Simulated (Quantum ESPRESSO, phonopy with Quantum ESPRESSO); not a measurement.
# CaF2 (Fm-3m): a volume series of phonon spectra, part 7 of 8

Which modes of CaF2 drive its thermal expansion?

Measurements to reproduce:
- heat capacity C_P per formula unit 68.7 J/mol/K near room temperature (given in “High-Throughput Prediction of Finite-Temperature Properties using the Quasi-Harmonic Approximation”, 2016, arXiv:1603.06924)

Quantum ESPRESSO 7.5; DFT LDA, scalar-relativistic, plane waves, GBRV ultrasoft pseudopotentials.

So far. Step 16 (Lattice dynamics at this volume, V/V0 0.985): The time given is that of the 2 pw.x runs on displaced cells behind this step.

## 17. Self-consistent run, V/V0 1.03

A tight ground state at this cell gives the energy of this member; its pressure is the stress at this cutoff, which can carry an offset from the finite basis.

This step: DFT LDA, scalar-relativistic, plane waves, GBRV ultrasoft pseudopotentials (Quantum ESPRESSO 7.5).

System of this step: CaF2. The structure is cubic, space group Fm-3m (No. 225). Conventional cell: a = 5.379 Å, b = 5.379 Å, c = 5.379 Å, α = 90.00°, β = 90.00°, γ = 90.00°. Nearest to Ca lie 8 F at 2.33 Å. Nearest to F lie 4 Ca at 2.33 Å. Farther neighbours and most contacts between anions are not listed.

Input file scf.in:

```
&control
   calculation = 'scf'
   prefix = 'x'
   outdir = './tmp'
   pseudo_dir = './pseudo'
   tprnfor = .true.
   tstress = .true.
/
&system
   ibrav = 0
   nat = 3
   ntyp = 2
   ecutwfc = 45.0
   ecutrho = 270.0
   occupations = 'fixed'
   nbnd = 14
/
&electrons
   conv_thr = 1.0d-12
   mixing_beta = 0.7
   electron_maxstep = 100
/
ATOMIC_SPECIES
 Ca     40.0780  Ca.upf
 F      18.9984  F.upf
CELL_PARAMETERS angstrom
     0.000000000    2.689402012    2.689402012
     2.689402012    0.000000000    2.689402012
     2.689402012    2.689402012    0.000000000
ATOMIC_POSITIONS crystal
 Ca     0.000000000   0.000000000   0.000000000
 F      0.250000000   0.250000000   0.250000000
 F      0.750000000   0.750000000   0.750000000
K_POINTS automatic
 4 4 4 0 0 0
```

Run with:

```sh
$ OMP_NUM_THREADS=1 mpirun -n 8 pw.x -nk 8 -in scf.in > scf.out
```

What it wrote:

```text
[banner, memory and clock lines left out]
Program PWSCF v.7.5

     Message from routine setup:
     using ibrav=0 with symmetry is DISCOURAGED, use correct ibrav instead

     G-vector sticks info

     bravais-lattice index     =            0
     lattice parameter (alat)  =       7.1874  a.u.
     unit-cell volume          =     262.5390 (a.u.)^3
     number of atoms/cell      =            3
     number of atomic types    =            2
     number of electrons       =        24.00
[...]
atom    3 type  2   force =    -0.00000000    0.00000000   -0.00000000

     Total force =     0.000000     Total SCF correction =     0.000000

     Computing stress (Cartesian axis) and pressure

          total   stress  (Ry/bohr**3)                   (kbar)     P=      -28.15
[...]
0.00000000  -0.00019134   0.00000000            0.00      -28.15        0.00
   0.00000000   0.00000000  -0.00019134            0.00        0.00      -28.15

     XML data file, charge density, pseudopotentials, collected wavefunctions
[key lines of the parts left out:]
!    total energy              =    -172.59363792 Ry
convergence has been achieved in  11 iterations
```

Run time: 1.4 s. Hardware: 8 MPI ranks of Arm Neoverse V2, shared host.

The run ends at a pressure of -2.81 GPa.

## 18. Born charges and dielectric tensor

In a polar crystal the Born charges and ε∞ give the long-range dipole term that a finite supercell misses. They are those of this k-mesh and were not tested on a denser one; where the gap is small they converge slowly, and the LO modes with them.

Input file ph.in:

```
phonons
&inputph
   prefix = 'x'
   outdir = './tmp'
   fildyn = 'x.dyn'
   tr2_ph = 1.0d-18
   epsil = .true.
/
0.000000000 0.000000000 0.000000000
```

scf.in is that of step 17.

Run with:

```sh
$ OMP_NUM_THREADS=1 mpirun -n 8 ph.x -nk 8 -in ph.in > ph.out
```

What it wrote:

```text
[banner, memory and clock lines left out]
Program PHONON v.7.5

     ./tmp/x.save/

     IMPORTANT: XC functional enforced from input :
     Exchange-correlation= PZ
                           (   1   1   0   0   0   0   0)
     Any further DFT definition will be discarded
     Please, verify this is what you really want

     G-vector sticks info

     Check: negative core charge=   -0.000002
     Reading collected, re-writing distributed wavefunctions in ./tmp/

     Number and degeneracy of irreps per q-point
       N         xq(1)         xq(2)         xq(3)   N irreps
[...]
freq (    1) =      -0.391168 [THz] =     -13.047960 [cm-1]
     freq (    2) =      -0.391168 [THz] =     -13.047960 [cm-1]
     freq (    3) =      -0.391168 [THz] =     -13.047960 [cm-1]
[...]
freq (    8) =       9.667537 [THz] =     322.474336 [cm-1]
     freq (    9) =       9.667537 [THz] =     322.474336 [cm-1]
 **************************************************************************

     Mode symmetry, O_h (m-3m)  point group:

     freq (   1-   3) =        -13.0  [cm-1]   --> T_1u G_15  G_4- I
     freq (   4-   6) =        257.2  [cm-1]   --> T_1u G_15  G_4- I
     freq (   7-   9) =        322.5  [cm-1]   --> T_2g G_25' G_5+ R
```

Run time: 17 s. Hardware: 8 MPI ranks; 2.3 min of CPU time.

The Born charges sum to zero within 0.0088 e; the rest is removed before use. Acoustic frequencies in this log differ from zero by the error of the sum rule, which ph.x does not impose.

## 19. Forces on a displaced cell

One atom (for the harmonic constants) or a pair of atoms (for the cubic ones) is moved by a few hundredths of an ångström; the forces on all atoms give a column of force constants. The threshold is tight because the forces are small.

System of this step: CaF2. It takes space group Imm2 (No. 44, orthorhombic). Conventional cell: a = 7.607 Å, b = 10.758 Å, c = 7.607 Å, α = 90.00°, β = 90.00°, γ = 90.00°. Nearest to Ca lie 8 F at 2.31 to 2.35 Å. Ca has 8 F at 2.33 Å nearest. Nearest to Ca lie 8 F at 2.33 Å. Nearest to F lie 4 Ca at 2.31 to 2.33 Å. Farther neighbours and most contacts between anions are not listed.

Input file disp-00001.in:

```
&control
   calculation = 'scf'
   prefix = 'x'
   outdir = './tmp'
   pseudo_dir = './pseudo'
   tprnfor = .true.
   disk_io = 'none'
/
&system
   ibrav = 0
   nat = 24
   ntyp = 2
   ecutwfc = 45.0
   ecutrho = 270.0
   occupations = 'fixed'
   nbnd = 98
/
&electrons
   conv_thr = 1.0d-11
   mixing_beta = 0.7
   electron_maxstep = 100
/
ATOMIC_SPECIES
 Ca     40.0780  Ca.upf
 F      18.9984  F.upf
CELL_PARAMETERS angstrom
     0.000000000    5.378804025    5.378804025
     5.378804025    0.000000000    5.378804025
     5.378804025    5.378804025    0.000000000
ATOMIC_POSITIONS crystal
 Ca     0.002629234   0.000000000   0.000000000
 Ca     0.500000000   0.000000000   0.000000000
 Ca     0.000000000   0.500000000   0.000000000
 Ca     0.500000000   0.500000000   0.000000000
 Ca     0.000000000   0.000000000   0.500000000
 Ca     0.500000000   0.000000000   0.500000000
 Ca     0.000000000   0.500000000   0.500000000
 Ca     0.500000000   0.500000000   0.500000000
 F      0.125000000   0.125000000   0.125000000
 F      0.625000000   0.125000000   0.125000000
 F      0.125000000   0.625000000   0.125000000
 F      0.625000000   0.625000000   0.125000000
 F      0.125000000   0.125000000   0.625000000
 F      0.625000000   0.125000000   0.625000000
 F      0.125000000   0.625000000   0.625000000
 F      0.625000000   0.625000000   0.625000000
 F      0.375000000   0.375000000   0.375000000
 F      0.875000000   0.375000000   0.375000000
 F      0.375000000   0.875000000   0.375000000
 F      0.875000000   0.875000000   0.375000000
 F      0.375000000   0.375000000   0.875000000
 F      0.875000000   0.375000000   0.875000000
 F      0.375000000   0.875000000   0.875000000
 F      0.875000000   0.875000000   0.875000000
K_POINTS automatic
 3 3 3 0 0 0
```

Run with:

```sh
$ OMP_NUM_THREADS=1 mpirun -n 4 pw.x -nk 4 -in disp-00001.in > disp-00001.out
```

What it wrote:

```text
[banner, memory and clock lines left out]
Program PWSCF v.7.5

     Message from routine setup:
     using ibrav=0 with symmetry is DISCOURAGED, use correct ibrav instead

     G-vector sticks info

     bravais-lattice index     =            0
     lattice parameter (alat)  =      14.3747  a.u.
     unit-cell volume          =    2100.3117 (a.u.)^3
     number of atoms/cell      =           24
     number of atomic types    =            2
     number of electrons       =       192.00
[...]
atom    1 type  1   force =     0.00000000   -0.00446028   -0.00446028
     atom    2 type  1   force =    -0.00000000    0.00158736    0.00158736
     atom    3 type  1   force =     0.00085845   -0.00056613    0.00072870
[...]
atom   23 type  2   force =    -0.00018415    0.00053423    0.00053423
     atom   24 type  2   force =     0.00009579    0.00044209    0.00044209

     Total force =     0.007389     Total SCF correction =     0.000002
     Message from routine punch:
     Nothing written, as per user request (disk_io='none')
[key lines of the parts left out:]
!    total energy              =   -1380.74903170 Ry
convergence has been achieved in  14 iterations
```

Elapsed: 82 s, on 4 MPI ranks.

## 20. Lattice dynamics at this volume, V/V0 1.03

This step: DFT LDA, scalar-relativistic, plane waves, GBRV ultrasoft pseudopotentials (phonopy with Quantum ESPRESSO 4.10.0 / 7.5).

Wall time 2 min (8 threads); 14 min of CPU time.

Phonopy, LO-TO term from ph.x's tensors. Phonon branches along the path, in cm⁻¹:

| point | branch 1 | branch 2 | branch 3 | branch 4 | branch 5 | branch 6 | branch 7 | branch 8 | branch 9 |
| --- | --- | --- | --- | --- | --- | --- | --- | --- | --- |
| Γ | 0 | 0 | 0 | 258 | 258 | 323 | 323 | 323 | 471 |
| X | 143 | 186 | 186 | 191 | 191 | 323 | 331 | 331 | 390 |
| U | 158 | 183 | 208 | 217 | 239 | 290 | 321 | 330 | 373 |
| jump to K | 158 | 183 | 208 | 217 | 239 | 290 | 321 | 330 | 373 |
| Γ | 0 | 0 | 0 | 258 | 258 | 323 | 323 | 323 | 471 |
| L | 144 | 144 | 254 | 278 | 278 | 281 | 281 | 336 | 348 |
| W | 163 | 175 | 203 | 254 | 254 | 279 | 279 | 357 | 361 |
| X | 143 | 186 | 186 | 191 | 191 | 323 | 331 | 331 | 390 |

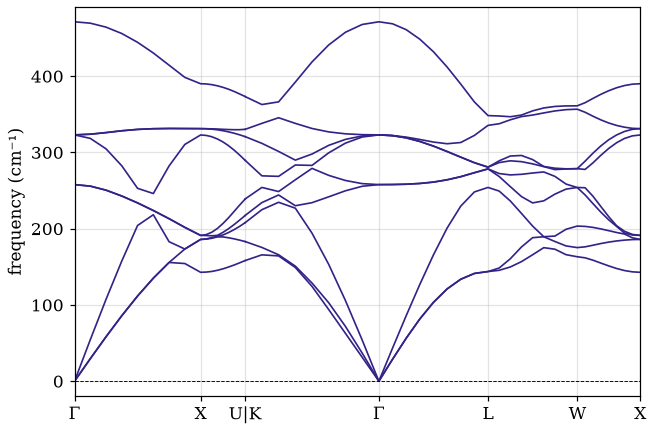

Phonon branches along the path.

No mode is imaginary beyond numerical noise along the path. The highest zone-centre mode (no LO–TO term) moved by -4.8 % for a volume change of +3.0 %.

The time given is that of the 2 pw.x runs on displaced cells behind this step.

## 21. Ground state at this cell, V/V0 0.97

A tight ground state at this cell gives the energy of this member; its pressure is the stress at this cutoff, which can carry an offset from the finite basis.

This step: DFT LDA, scalar-relativistic, plane waves, GBRV ultrasoft pseudopotentials (Quantum ESPRESSO 7.5).

System of this step: CaF2. It takes space group Fm-3m (No. 225, cubic). Conventional cell: a = 5.272 Å, b = 5.272 Å, c = 5.272 Å, α = 90.00°, β = 90.00°, γ = 90.00°. Ca has 8 F at 2.28 Å nearest. F has 4 Ca at 2.28 Å nearest. Farther neighbours and most contacts between anions are not listed.

Changes to scf.in since step 18:

```diff
@@ -26,5 +26,5 @@
 CELL_PARAMETERS angstrom
-     0.000000000    2.689402012    2.689402012
-     2.689402012    0.000000000    2.689402012
-     2.689402012    2.689402012    0.000000000
+     0.000000000    2.636132459    2.636132459
+     2.636132459    0.000000000    2.636132459
+     2.636132459    2.636132459    0.000000000
 ATOMIC_POSITIONS crystal
```

Run with:

```sh
$ OMP_NUM_THREADS=1 mpirun -n 8 pw.x -nk 8 -in scf.in > scf.out
```

What it wrote:

```text
[banner, memory and clock lines left out]
Program PWSCF v.7.5

     Message from routine setup:
     using ibrav=0 with symmetry is DISCOURAGED, use correct ibrav instead

     G-vector sticks info

     bravais-lattice index     =            0
     lattice parameter (alat)  =       7.0450  a.u.
     unit-cell volume          =     247.2454 (a.u.)^3
     number of atoms/cell      =            3
     number of atomic types    =            2
     number of electrons       =        24.00
[...]
atom    3 type  2   force =     0.00000000    0.00000000    0.00000000

     Total force =     0.000000     Total SCF correction =     0.000000

     Computing stress (Cartesian axis) and pressure

          total   stress  (Ry/bohr**3)                   (kbar)     P=       33.06
[...]
0.00000000   0.00022476   0.00000000            0.00       33.06        0.00
  -0.00000000   0.00000000   0.00022476           -0.00        0.00       33.06

     XML data file, charge density, pseudopotentials, collected wavefunctions
[key lines of the parts left out:]
!    total energy              =    -172.59349971 Ry
convergence has been achieved in  12 iterations
```

It took 1.4 s on 8 MPI ranks.

The run ends at a pressure of 3.31 GPa.

## 22. Zone-centre response

In a polar crystal the Born charges and ε∞ give the long-range dipole term that a finite supercell misses. They are those of this k-mesh and were not tested on a denser one; where the gap is small they converge slowly, and the LO modes with them.

ph.in is that of step 18.

scf.in is that of step 21.

Run with:

```sh
$ OMP_NUM_THREADS=1 mpirun -n 8 ph.x -nk 8 -in ph.in > ph.out
```

What it wrote:

```text
[banner, memory and clock lines left out]
Program PHONON v.7.5

     ./tmp/x.save/

     IMPORTANT: XC functional enforced from input :
     Exchange-correlation= PZ
                           (   1   1   0   0   0   0   0)
     Any further DFT definition will be discarded
     Please, verify this is what you really want

     G-vector sticks info

     Check: negative core charge=   -0.000002
     Reading collected, re-writing distributed wavefunctions in ./tmp/

     Number and degeneracy of irreps per q-point
       N         xq(1)         xq(2)         xq(3)   N irreps
[...]
freq (    1) =      -0.372576 [THz] =     -12.427797 [cm-1]
     freq (    2) =      -0.372576 [THz] =     -12.427797 [cm-1]
     freq (    3) =      -0.372576 [THz] =     -12.427797 [cm-1]
[...]
freq (    8) =      10.676429 [THz] =     356.127332 [cm-1]
     freq (    9) =      10.676429 [THz] =     356.127332 [cm-1]
 **************************************************************************

     Mode symmetry, O_h (m-3m)  point group:

     freq (   1-   3) =        -12.4  [cm-1]   --> T_1u G_15  G_4- I
     freq (   4-   6) =        300.4  [cm-1]   --> T_1u G_15  G_4- I
     freq (   7-   9) =        356.1  [cm-1]   --> T_2g G_25' G_5+ R
```

It took 17 s on 8 MPI ranks; 2.2 min of CPU time.

ε∞:

```
2.38 0.00 0.00
0.00 2.38 0.00
0.00 0.00 2.38
```

The Born charges sum to zero within 0.0087 e; the rest is removed before use. Acoustic frequencies in this log differ from zero by the error of the sum rule, which ph.x does not impose.

## 23. A displaced supercell

One atom (for the harmonic constants) or a pair of atoms (for the cubic ones) is moved by a few hundredths of an ångström; the forces on all atoms give a column of force constants. The threshold is tight because the forces are small.

System of this step: CaF2. The structure is orthorhombic, space group Imm2 (No. 44). The conventional cell has a = 7.456 Å, b = 10.545 Å, c = 7.456 Å, α = 90.00°, β = 90.00°, γ = 90.00°. Nearest to Ca lie 8 F at 2.27 to 2.30 Å. Nearest to Ca lie 8 F at 2.28 Å. F has 4 Ca at 2.27 to 2.28 Å nearest. Farther neighbours and most contacts between anions are not listed.

Changes to disp-00001.in since step 19:

```diff
@@ -26,7 +26,7 @@
 CELL_PARAMETERS angstrom
-     0.000000000    5.378804025    5.378804025
-     5.378804025    0.000000000    5.378804025
-     5.378804025    5.378804025    0.000000000
+     0.000000000    5.272264918    5.272264918
+     5.272264918    0.000000000    5.272264918
+     5.272264918    5.272264918    0.000000000
 ATOMIC_POSITIONS crystal
- Ca     0.002629234   0.000000000   0.000000000
+ Ca     0.002682364   0.000000000   0.000000000
  Ca     0.500000000   0.000000000   0.000000000
```

Run with:

```sh
$ OMP_NUM_THREADS=1 mpirun -n 4 pw.x -nk 4 -in disp-00001.in > disp-00001.out
```

What it wrote:

```text
[banner, memory and clock lines left out]
Program PWSCF v.7.5

     Message from routine setup:
     using ibrav=0 with symmetry is DISCOURAGED, use correct ibrav instead

     G-vector sticks info

     bravais-lattice index     =            0
     lattice parameter (alat)  =      14.0900  a.u.
     unit-cell volume          =    1977.9635 (a.u.)^3
     number of atoms/cell      =           24
     number of atomic types    =            2
     number of electrons       =       192.00
[...]
atom    1 type  1   force =     0.00000000   -0.00555295   -0.00555295
     atom    2 type  1   force =    -0.00000000    0.00169711    0.00169711
     atom    3 type  1   force =     0.00091968   -0.00059505    0.00077718
[...]
atom   23 type  2   force =    -0.00048521    0.00080984    0.00080984
     atom   24 type  2   force =     0.00037371    0.00069932    0.00069932

     Total force =     0.009016     Total SCF correction =     0.000000
     Message from routine punch:
     Nothing written, as per user request (disk_io='none')
[key lines of the parts left out:]
!    total energy              =   -1380.74792338 Ry
convergence has been achieved in  14 iterations
```

The job ended after 80 s (4 MPI ranks; 5.4 min of CPU time).

## 24. Phonons, V/V0 0.97

This step: DFT LDA, scalar-relativistic, plane waves, GBRV ultrasoft pseudopotentials (phonopy with Quantum ESPRESSO 4.10.0 / 7.5).

Elapsed: 1.9 min, on 8 threads.

Phonopy, LO-TO term from ph.x's tensors. Phonon branches along the path, in cm⁻¹:

| point | branch 1 | branch 2 | branch 3 | branch 4 | branch 5 | branch 6 | branch 7 | branch 8 | branch 9 |
| --- | --- | --- | --- | --- | --- | --- | --- | --- | --- |
| Γ | 0 | 0 | 0 | 301 | 301 | 356 | 356 | 356 | 505 |
| X | 176 | 204 | 204 | 219 | 219 | 348 | 372 | 372 | 421 |
| U | 191 | 194 | 240 | 244 | 261 | 319 | 363 | 364 | 405 |
| jump to K | 191 | 194 | 240 | 244 | 261 | 319 | 363 | 364 | 405 |
| Γ | 0 | 0 | 0 | 301 | 301 | 356 | 356 | 356 | 505 |
| L | 148 | 148 | 299 | 311 | 311 | 326 | 326 | 361 | 365 |
| W | 197 | 207 | 223 | 265 | 265 | 323 | 323 | 392 | 394 |
| X | 176 | 204 | 204 | 219 | 219 | 348 | 372 | 372 | 421 |

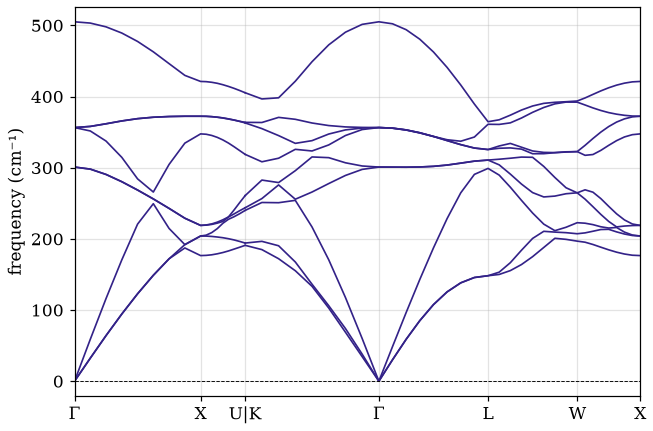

Phonon branches along the path.

No mode is imaginary beyond numerical noise along the path. The highest zone-centre mode (no LO–TO term) moved by +5.1 % for a volume change of -3.0 %.

The time given is that of the 2 pw.x runs on displaced cells behind this step.

## 25. Self-consistent run, V/V0 1.05

A tight ground state at this cell gives the energy of this member; its pressure is the stress at this cutoff, which can carry an offset from the finite basis.

This step: DFT LDA, scalar-relativistic, plane waves, GBRV ultrasoft pseudopotentials (Quantum ESPRESSO 7.5).

System of this step: CaF2. The structure is cubic, space group Fm-3m (No. 225). Conventional cell: a = 5.413 Å, b = 5.413 Å, c = 5.413 Å, α = 90.00°, β = 90.00°, γ = 90.00°. Nearest to Ca lie 8 F at 2.34 Å. Nearest to F lie 4 Ca at 2.34 Å. Farther neighbours and most contacts between anions are not listed.

Changes to scf.in since step 22:

```diff
@@ -26,5 +26,5 @@
 CELL_PARAMETERS angstrom
-     0.000000000    2.636132459    2.636132459
-     2.636132459    0.000000000    2.636132459
-     2.636132459    2.636132459    0.000000000
+     0.000000000    2.706697678    2.706697678
+     2.706697678    0.000000000    2.706697678
+     2.706697678    2.706697678    0.000000000
 ATOMIC_POSITIONS crystal
```

Run with:

```sh
$ OMP_NUM_THREADS=1 mpirun -n 8 pw.x -nk 8 -in scf.in > scf.out
```

What it wrote:

```text
[banner, memory and clock lines left out]
Program PWSCF v.7.5

     Message from routine setup:
     using ibrav=0 with symmetry is DISCOURAGED, use correct ibrav instead

     G-vector sticks info

     bravais-lattice index     =            0
     lattice parameter (alat)  =       7.2336  a.u.
     unit-cell volume          =     267.6368 (a.u.)^3
     number of atoms/cell      =            3
     number of atomic types    =            2
     number of electrons       =        24.00
[...]
atom    3 type  2   force =     0.00000000   -0.00000000    0.00000000

     Total force =     0.000000     Total SCF correction =     0.000000

     Computing stress (Cartesian axis) and pressure

          total   stress  (Ry/bohr**3)                   (kbar)     P=      -44.42
[...]
0.00000000  -0.00030196   0.00000000            0.00      -44.42        0.00
   0.00000000   0.00000000  -0.00030196            0.00        0.00      -44.42

     XML data file, charge density, pseudopotentials, collected wavefunctions
[key lines of the parts left out:]
!    total energy              =    -172.59239620 Ry
convergence has been achieved in  13 iterations
```

The job ended after 1.4 s (8 MPI ranks).

The run ends at a pressure of -4.44 GPa.

(Continued in part 8 of 8.)

[Logs are printed without paths, hosts, clocks, repeated set-up lines and the standing remarks that a program may print on its own settings, such as how far it seeks lower states.]

[Hosts, paths, dates, database ids (printed as entryN), source tags and the programs' standing remarks are cut or masked in the printed files.]

[A step with changed settings may run another functional than the one named; its input shows which.]

[Of the runs on displaced cells, only some may be shown.]
